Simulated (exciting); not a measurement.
# Core excitons at the Rb L₃ edge of RbAsF6

Aim: the Rb L₃ absorption edge of RbAsF6 with the electron–hole interaction treated explicitly, and what each term of the kernel does.

Program: exciting sodium. Level of theory: X-ray absorption, core-level Bethe-Salpeter equation, exchange and statically screened direct term, Tamm-Dancoff, all-electron LAPW+lo LDA. Results are calculated unless marked as measured.

## 1. The structure

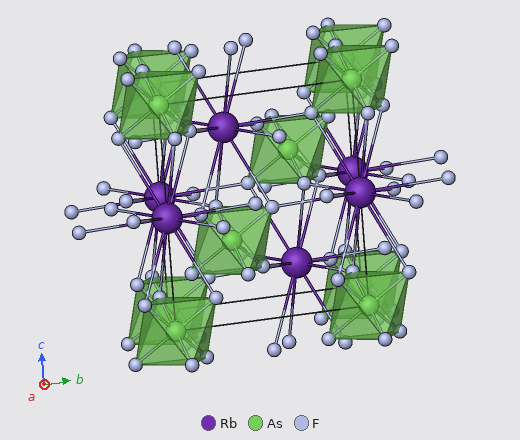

Start, viewed slightly off an axis; rubidium purple, arsenic green, fluorine light blue. This picture shows the conventional cell, with its axes. Some periodic images of atoms are drawn too.

Structure file:

```cif
data_structure
_symmetry_space_group_name_H-M 'R-3:H'
_symmetry_Int_Tables_number 148
_cell_length_a 7.4349
_cell_length_b 7.4349
_cell_length_c 7.4276
_cell_angle_alpha 90.000
_cell_angle_beta 90.000
_cell_angle_gamma 120.000
_cell_volume 355.58
loop_
_atom_site_label
_atom_site_type_symbol
_atom_site_symmetry_multiplicity
_atom_site_Wyckoff_symbol
_atom_site_fract_x
_atom_site_fract_y
_atom_site_fract_z
_atom_site_occupancy
Rb1 Rb 3 b 0.00000 0.00000 0.50000 1
As1 As 3 a 0.00000 0.00000 0.00000 1
F1 F 18 f 0.18233 0.45226 0.52968 1
```

Differences between curves are given as r.m.s. difference over r.m.s. height.

## 2. Ground state

The species files are the program's own, with muffin-tin radii set in the input.

input.xml reads:

```
<input>
  <title>RbAsF6</title>
  <structure speciespath="." autormt="false" epslat="1.0e-5">
    <crystal>
      <basevect>7.0249790150 4.0558735253 4.6787359265</basevect>
      <basevect>-7.0249790150 4.0558735253 4.6787359265</basevect>
      <basevect>0.0000000000 -8.1117470506 4.6787359265</basevect>
    </crystal>
    <species speciesfile="Rb.xml" rmt="2.040">
      <atom coord="0.5000000000 0.5000000000 0.5000000000"/>
    </species>
    <species speciesfile="As.xml" rmt="1.855">
      <atom coord="0.0000000000 0.0000000000 0.0000000000"/>
    </species>
    <species speciesfile="F.xml" rmt="1.345">
      <atom coord="0.7120121400 0.7996116400 0.0774148000"/>
      <atom coord="0.9225852000 0.2879878600 0.2003883600"/>
      <atom coord="0.2003883600 0.9225852000 0.2879878600"/>
      <atom coord="0.2879878600 0.2003883600 0.9225852000"/>
      <atom coord="0.7996116400 0.0774148000 0.7120121400"/>
      <atom coord="0.0774148000 0.7120121400 0.7996116400"/>
    </species>
  </structure>
  <groundstate do="fromscratch" xctype="LDA_PW" ngridk="3 3 3" rgkmax="6.5" gmaxvr="14" nempty="8" swidth="0.001" maxscl="100" epsengy="1e-5"/>
</input>
```

Started as:

```console
$ OMP_NUM_THREADS=1 mpirun -n 4 exciting
```

Numbers of over 12 decimals in the logs are rounded to 6 here.

The program printed:

```text
EXCITING SODIUM started
********************************************************************************
* Ground-state run starting from atomic densities                              *
********************************************************************************
+ Starting initialization                                                      +
[... lattice and species ...]
 Spin treatment                             :    spin-unpolarised
 Number of Bravais lattice symmetries       :      12
[...]
+ Self-consistent loop stopped                                                 +
 STATE.OUT is written
********************************************************************************
* Groundstate module stopped                                                   *
********************************************************************************
 Total time spent (seconds)                 :       200.70
- CAUTION! Warnings have been written in file WARNING.OUT !                    -
| EXCITING SODIUM stopped                                                      =
[key lines of the parts left out:]
Total energy                               :     -5832.35977636
Fermi energy                               :         0.04753820
```

Wall time 3.4 min (4 MPI ranks of Intel Xeon at 2.70GHz, shared host).

The warnings file holds hints only, no warning.

The mesh shows a gap of 5.43 eV. Core levels (Dirac, from the valence top):

| atom | level | energy (eV) |
| --- | --- | --- |
| Rb | 2s1/2 | -1994.0 |
| Rb | 2p1/2 | -1809.1 |
| Rb | 2p3/2 | -1748.5 |
| Rb | 3s1/2 | -286.4 |
| Rb | 3p1/2 | -220.2 |
| Rb | 3p3/2 | -211.0 |
| Rb | 3d3/2 | -94.6 |
| Rb | 3d5/2 | -93.1 |

## 3. A richer basis for the empty states

Each species file gets more local orbitals, built from u and its energy derivative at 0.15 Ha and u at 0.9 Ha.

input.xml is that of step 2.

SPECIES.xml, added lines reads:

```
<lo l="L">  <!-- L = 0, 1, 2 -->
  <wf matchingOrder="0" trialEnergy="0.1500" searchE="false"/>
  <wf matchingOrder="1" trialEnergy="0.1500" searchE="false"/>
  <wf matchingOrder="0" trialEnergy="0.9000" searchE="false"/>
</lo>
```

Started as:

```console
$ OMP_NUM_THREADS=1 mpirun -n 4 exciting
```

The program printed:

```text
EXCITING SODIUM started
********************************************************************************
* Ground-state run starting from atomic densities                              *
********************************************************************************
+ Starting initialization                                                      +
[... lattice and species ...]
 Spin treatment                             :    spin-unpolarised
 Number of Bravais lattice symmetries       :      12
[...]
+ Self-consistent loop stopped                                                 +
 STATE.OUT is written
********************************************************************************
* Groundstate module stopped                                                   *
********************************************************************************
 Total time spent (seconds)                 :       373.95
- CAUTION! Warnings have been written in file WARNING.OUT !                    -
| EXCITING SODIUM stopped                                                      =
[key lines of the parts left out:]
Total energy                               :     -5832.36368528
Fermi energy                               :         0.04829596
```

Elapsed: 6.3 min, on 4 MPI ranks.

Against the first ground state the total energy moves by -13 meV an atom and the gap by 0.01 eV.

## 4. Screening, kernels and BSE for Rb atom 1

The absorber has 6 F at 2.94 Å and 6 F at 3.05 Å (distorted cuboctahedral, site symmetry -3).

input.xml, as its differences from that of step 3:

```diff
@@ -23,3 +23,19 @@
   </structure>
-  <groundstate do="fromscratch" xctype="LDA_PW" ngridk="3 3 3" rgkmax="6.5" gmaxvr="14" nempty="8" swidth="0.001" maxscl="100" epsengy="1e-5"/>
+  <groundstate do="skip" xctype="LDA_PW" ngridk="3 3 3" rgkmax="6.5" gmaxvr="14" nempty="8" swidth="0.001" maxscl="100" epsengy="1e-5"/>
+  <xs xstype="BSE" ngridk="2 2 2" ngridq="2 2 2" vkloff="0.097 0.273 0.493" rgkmax="6.5" nempty="49" gqmax="3" lmaxapwwf="5" lmaxemat="3" broad="0.02352" tevout="true">
+    <energywindow intv="64.014 65.631" points="439"/>
+    <screening screentype="full" nempty="78"/>
+    <BSE xas="true" xasspecies="1" xasatom="1" xasedge="L3" bsetype="singlet" nstlxas="1 45"/>
+    <qpointset>
+      <qpoint>0 0 0</qpoint>
+    </qpointset>
+    <plan>
+      <doonly task="xsgeneigvec"/>
+      <doonly task="writepmatxs"/>
+      <doonly task="scrgeneigvec"/>
+      <doonly task="scrwritepmat"/>
+      <doonly task="screen"/>
+      <doonly task="scrcoulint"/>
+    </plan>
+  </xs>
 </input>
```

input.xml for the exchange start (cutoff and plan only) reads:

```
  gqmax="2"
  <plan>
    <doonly task="exccoulint"/>
  </plan>
```

input.xml for the last start (plan only) reads:

```
  <plan>
    <doonly task="bse"/>
  </plan>
```

Started as:

```console
$ OMP_NUM_THREADS=1 mpirun -n 4 exciting
$ OMP_NUM_THREADS=1 mpirun -n 4 exciting
$ OMP_NUM_THREADS=4 exciting
```

The program printed:

```text
| EXCITING SODIUM started for task xsgeneigvec ( 301)                          =
One-shot GS runs for BSE calculations
One-shot GS runs for k+qmt/2 grids
Info(xsgeneigvec): Generating eigenvectors for Q-point      1
Info(xsgeneigvec): Generation of eigenvectors finished
| EXCITING SODIUM started for task writepmatxs ( 320)                          =
Info(writepmatxs): Momentum matrix elements finished
| EXCITING SODIUM started for task scrgeneigvec ( 401)                         =
One-shot GS runs for BSE calculations
One-shot GS runs for k+qmt/2 grids
[...]
Info(setup_bse_block): Setting up RR part of hamiltonian
Info(setup_bse_block): Singlet spin state
Info(bse): Diagonalizing RR Hamiltonian (TDA)
Info(bse): Invoking Lapack routine ZHEEVR
      1440 eigen solutions found in the interval:
         i1=       1 i2=    1440
Info(bse): Writing excition energies and oscillator strengths to text file.
Info(makespectrum_dist): Making spectrum using formula for coupling with time reversed AR basis.
Info(makespectrum_dist): Using formalism for vanishing momentum transfer.
Info(writederived): Writing quantities derived from the macroscopic dielectric function.
Info(bselauncher): Spectrum finished for iqmt=  1
Info(bselauncher): All done for BSE type singlet
```

Run time: 8.3 min. Hardware: 4 MPI ranks.

Wall time by task: xsgeneigvec 23 s, writepmatxs 15 s, scrgeneigvec 19 s, scrwritepmat 12 s, screen 78 s, scrcoulint 78 s, exccoulint 4.3 min, bse 6.1 s.

The Rb L₃ spectrum of Rb atom 1 (energy from the Kohn–Sham onset, core level to the lowest empty state found on the meshes used, 1753.90 eV; the ground-state mesh sets it, and the shifted mesh has its lowest transition 0.45 eV above it; Im ε scaled to the maximum of the singlet run; cut below the end of the band set):

| E (eV) | isotropic | ε ⊥ c | ε ∥ c |
| --- | --- | --- | --- |
| -4.0 | 0.02 | 0.02 | 0.02 |
| -3.0 | 0.03 | 0.03 | 0.03 |
| -2.0 | 0.06 | 0.06 | 0.06 |
| -1.0 | 0.13 | 0.13 | 0.13 |
| 0.0 | 0.33 | 0.32 | 0.36 |
| 1.0 | 0.99 | 1.00 | 0.99 |
| 2.0 | 0.37 | 0.39 | 0.35 |
| 3.0 | 0.14 | 0.15 | 0.14 |
| 4.0 | 0.12 | 0.12 | 0.11 |
| 5.0 | 0.11 | 0.12 | 0.11 |
| 6.0 | 0.08 | 0.07 | 0.08 |
| 7.0 | 0.07 | 0.07 | 0.08 |
| 8.0 | 0.09 | 0.09 | 0.09 |
| 9.0 | 0.13 | 0.13 | 0.13 |
| 10.0 | 0.09 | 0.09 | 0.09 |
| 11.0 | 0.11 | 0.11 | 0.11 |
| 12.0 | 0.11 | 0.11 | 0.11 |
| 13.0 | 0.12 | 0.11 | 0.13 |
| 14.0 | 0.13 | 0.13 | 0.12 |
| 15.0 | 0.12 | 0.12 | 0.11 |
| 16.0 | 0.12 | 0.11 | 0.13 |
| 17.0 | 0.13 | 0.12 | 0.14 |
| 18.0 | 0.12 | 0.11 | 0.14 |
| 19.0 | 0.14 | 0.14 | 0.14 |
| 20.0 | 0.13 | 0.13 | 0.12 |
| 21.0 | 0.12 | 0.12 | 0.11 |
| 22.0 | 0.09 | 0.09 | 0.08 |

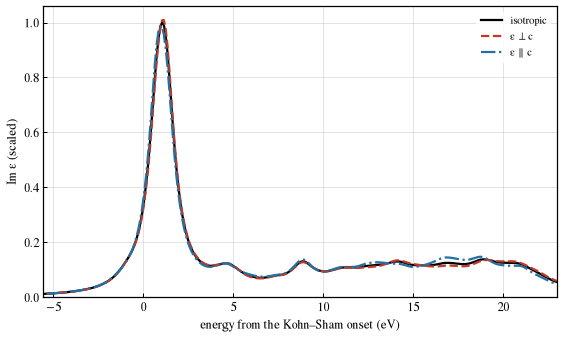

The Rb L₃ edge of Rb atom 1.

Maxima (height): 1.0 eV (1.00) and 18.9 eV (0.14).

The Hamiltonian has 1440 rows. The lowest groups of eigenvalues and the brightest ones, on the scale above (the program counts from the shifted mesh's onset, 0.45 eV higher). Core spinors bring spin-forbidden partners, so dark means forbidden by spin or by symmetry, and the shifted mesh splits states that symmetry would keep together:

| energy (eV) | states within 10 meV | relative strength |
| --- | --- | --- |
| -1.410 | 4 | 0.0087 |
| -1.238 | 4 | 0.0013 |
| -1.019 | 4 | 0.0024 |
| -0.993 | 4 | 0.0076 |
| -0.877 | 4 | 0.011 |
| -0.857 | 4 | 0.008 |
| 0.784 | 4 | 0.77 |
| 0.795 | 4 | 0.26 |
| 0.841 | 4 | 0.15 |
| 1.216 | 6 | 1.00 |
| 1.228 | 2 | 0.11 |
| 1.253 | 2 | 0.35 |
| 8.867 | 4 | 0.073 |

## 5. Independent particles

input.xml, as its differences from that of step 4:

```diff
@@ -27,3 +27,3 @@
     <screening screentype="full" nempty="78"/>
-    <BSE xas="true" xasspecies="1" xasatom="1" xasedge="L3" bsetype="singlet" nstlxas="1 45"/>
+    <BSE xas="true" xasspecies="1" xasatom="1" xasedge="L3" bsetype="IP" nstlxas="1 45"/>
     <qpointset>
@@ -32,8 +32,3 @@
     <plan>
-      <doonly task="xsgeneigvec"/>
-      <doonly task="writepmatxs"/>
-      <doonly task="scrgeneigvec"/>
-      <doonly task="scrwritepmat"/>
-      <doonly task="screen"/>
-      <doonly task="scrcoulint"/>
+      <doonly task="bse"/>
     </plan>
```

Started as:

```console
$ OMP_NUM_THREADS=4 exciting
```

The program printed:

```text
| EXCITING SODIUM started for task bse ( 445)                                  =
Info(bselauncher): Init time:    1.703383
Info(bselauncher): Setting up and diagonalizing BSE Hamiltonian.
Info(bselauncher): Using momentum transfer vectors from list :   1 to  1
Info(bselauncher): Distributing qmt-points over   1 processes.
Info(bselauncher): BSE type: IP
Info(bselauncher): Momentum transfer list index: iqmt=  1
Info(bselauncher): Momentum transfer: vqmtl=   0.000   0.000   0.000
Info(bse): Inspecting occupations...
Info(setranges_modxs): Number of non-reduced k-points:        8
[...]
highest unoccupied state:  78
  Opening gap with a scissor of:      0.000/H      0.000/eV
Info(select_transitions): Number of participating transitions:    1440
Info(bse): Selecting transitions...
Info(bse):bsegap (eV):  1754.348452
Info(bse): IP requested, nothing much to do
Info(bse): Writing excition energies and oscillator strengths to text file.
Info(makespectrum_dist): Making spectrum using formula for coupling with time reversed AR basis.
Info(makespectrum_dist): Using formalism for vanishing momentum transfer.
Info(writederived): Writing quantities derived from the macroscopic dielectric function.
Info(bselauncher): Spectrum finished for iqmt=  1
Info(bselauncher): All done for BSE type IP
```

It took 3 s on 4 threads.

Maxima (height): 7.8 eV (0.40), 11.6 eV (0.15), 13.6 eV (0.15), 16.2 eV (0.16) and 21.3 eV (0.21). Against the singlet run the r.m.s. difference is 98 %. Moving the earlier curve by +6.6 eV leaves 52 %. The highest maximum lies at 7.8 eV (0.40), against 1.0 eV (1.00).

## 6. Exchange alone

input.xml, as its differences from that of step 5:

```diff
@@ -27,3 +27,3 @@
     <screening screentype="full" nempty="78"/>
-    <BSE xas="true" xasspecies="1" xasatom="1" xasedge="L3" bsetype="IP" nstlxas="1 45"/>
+    <BSE xas="true" xasspecies="1" xasatom="1" xasedge="L3" bsetype="RPA" nstlxas="1 45"/>
     <qpointset>
```

Started as:

```console
$ OMP_NUM_THREADS=4 exciting
```

The program printed:

```text
| EXCITING SODIUM started for task bse ( 445)                                  =
Info(bselauncher): Init time:    1.549476
Info(bselauncher): Setting up and diagonalizing BSE Hamiltonian.
Info(bselauncher): Using momentum transfer vectors from list :   1 to  1
Info(bselauncher): Distributing qmt-points over   1 processes.
Info(bselauncher): BSE type: RPA
Info(bselauncher): Momentum transfer list index: iqmt=  1
Info(bselauncher): Momentum transfer: vqmtl=   0.000   0.000   0.000
Info(bse): Inspecting occupations...
Info(setranges_modxs): Number of non-reduced k-points:        8
[...]
Info(setup_bse_block): Setting up RR part of hamiltonian
Info(setup_bse_block): Using RPA approximation
Info(bse): Diagonalizing RR Hamiltonian (TDA)
Info(bse): Invoking Lapack routine ZHEEVR
      1440 eigen solutions found in the interval:
         i1=       1 i2=    1440
Info(bse): Writing excition energies and oscillator strengths to text file.
Info(makespectrum_dist): Making spectrum using formula for coupling with time reversed AR basis.
Info(makespectrum_dist): Using formalism for vanishing momentum transfer.
Info(writederived): Writing quantities derived from the macroscopic dielectric function.
Info(bselauncher): Spectrum finished for iqmt=  1
Info(bselauncher): All done for BSE type RPA
```

Run time: 7.5 s. Hardware: 4 threads.

Maxima (height): 7.8 eV (0.40), 11.6 eV (0.15), 13.6 eV (0.15), 16.2 eV (0.16) and 21.3 eV (0.21). The spectrum is that of the independent-particle run within 1 %.

## 7. Broadening

Changed against the first singlet run: half width (eV) from 0.64 to 1.92.

input.xml, as its differences from that of step 6:

```diff
@@ -24,6 +24,6 @@
   <groundstate do="skip" xctype="LDA_PW" ngridk="3 3 3" rgkmax="6.5" gmaxvr="14" nempty="8" swidth="0.001" maxscl="100" epsengy="1e-5"/>
-  <xs xstype="BSE" ngridk="2 2 2" ngridq="2 2 2" vkloff="0.097 0.273 0.493" rgkmax="6.5" nempty="49" gqmax="3" lmaxapwwf="5" lmaxemat="3" broad="0.02352" tevout="true">
+  <xs xstype="BSE" ngridk="2 2 2" ngridq="2 2 2" vkloff="0.097 0.273 0.493" rgkmax="6.5" nempty="49" gqmax="3" lmaxapwwf="5" lmaxemat="3" broad="0.07056" tevout="true">
     <energywindow intv="64.014 65.631" points="439"/>
     <screening screentype="full" nempty="78"/>
-    <BSE xas="true" xasspecies="1" xasatom="1" xasedge="L3" bsetype="RPA" nstlxas="1 45"/>
+    <BSE xas="true" xasspecies="1" xasatom="1" xasedge="L3" bsetype="singlet" nstlxas="1 45"/>
     <qpointset>
```

Started as:

```console
$ OMP_NUM_THREADS=4 exciting
```

The program printed:

```text
| EXCITING SODIUM started for task bse ( 445)                                  =
Info(bselauncher): Init time:    1.763778
Info(bselauncher): Setting up and diagonalizing BSE Hamiltonian.
Info(bselauncher): Using momentum transfer vectors from list :   1 to  1
Info(bselauncher): Distributing qmt-points over   1 processes.
Info(bselauncher): BSE type: singlet
Info(bselauncher): Momentum transfer list index: iqmt=  1
Info(bselauncher): Momentum transfer: vqmtl=   0.000   0.000   0.000
Info(bse): Inspecting occupations...
[...]
Info(setup_bse_block): Setting up RR part of hamiltonian
Info(setup_bse_block): Singlet spin state
Info(bse): Diagonalizing RR Hamiltonian (TDA)
Info(bse): Invoking Lapack routine ZHEEVR
      1440 eigen solutions found in the interval:
         i1=       1 i2=    1440
Info(bse): Writing excition energies and oscillator strengths to text file.
Info(makespectrum_dist): Making spectrum using formula for coupling with time reversed AR basis.
Info(makespectrum_dist): Using formalism for vanishing momentum transfer.
Info(writederived): Writing quantities derived from the macroscopic dielectric function.
Info(bselauncher): Spectrum finished for iqmt=  1
Info(bselauncher): All done for BSE type singlet
```

It took 7.5 s on 4 threads.

Against the singlet run the r.m.s. difference is 49 %. The highest maximum lies at 1.0 eV (0.38), against 1.0 eV (1.00). Only the width of each line changes; the area stays. A table step wider than the lines misses their tops.

| E (eV) | first run | this run |
| --- | --- | --- |
| -11.0 | 0.00 | 0.01 |
| -10.0 | 0.00 | 0.01 |
| -9.0 | 0.01 | 0.02 |
| -8.0 | 0.01 | 0.02 |
| -7.0 | 0.01 | 0.02 |
| -6.0 | 0.01 | 0.03 |
| -5.0 | 0.01 | 0.04 |
| -4.0 | 0.02 | 0.05 |
| -3.0 | 0.03 | 0.08 |
| -2.0 | 0.06 | 0.12 |
| -1.0 | 0.13 | 0.19 |
| 0.0 | 0.33 | 0.30 |
| 1.0 | 0.99 | 0.38 |
| 2.0 | 0.37 | 0.32 |
| 3.0 | 0.14 | 0.22 |
| 4.0 | 0.12 | 0.16 |
| 5.0 | 0.11 | 0.13 |
| 6.0 | 0.08 | 0.11 |
| 7.0 | 0.07 | 0.10 |
| 8.0 | 0.09 | 0.10 |
| 9.0 | 0.13 | 0.11 |
| 10.0 | 0.09 | 0.11 |
| 11.0 | 0.11 | 0.11 |
| 12.0 | 0.11 | 0.11 |
| 13.0 | 0.12 | 0.11 |
| 14.0 | 0.13 | 0.11 |
| 15.0 | 0.12 | 0.11 |
| 16.0 | 0.12 | 0.11 |
| 17.0 | 0.13 | 0.11 |
| 18.0 | 0.12 | 0.11 |
| 19.0 | 0.14 | 0.11 |
| 20.0 | 0.13 | 0.11 |
| 21.0 | 0.12 | 0.10 |
| 22.0 | 0.09 | 0.08 |

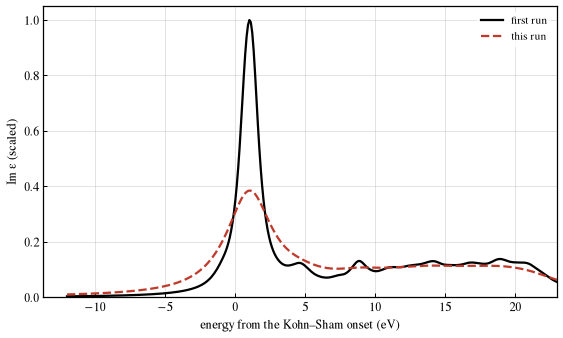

This run beside the first singlet run.

(Continued in part 2 of 2.)

[Banner, clock and machine lines of the logs are left out without a mark of their own.]

[Logs are printed without paths, hosts, clocks, repeated set-up lines and the standing remarks that a program may print on its own settings, such as how far it seeks lower states.]

[Hosts, paths, dates, database ids (printed as entryN), source tags and the programs' standing remarks are cut or masked in the printed files.]
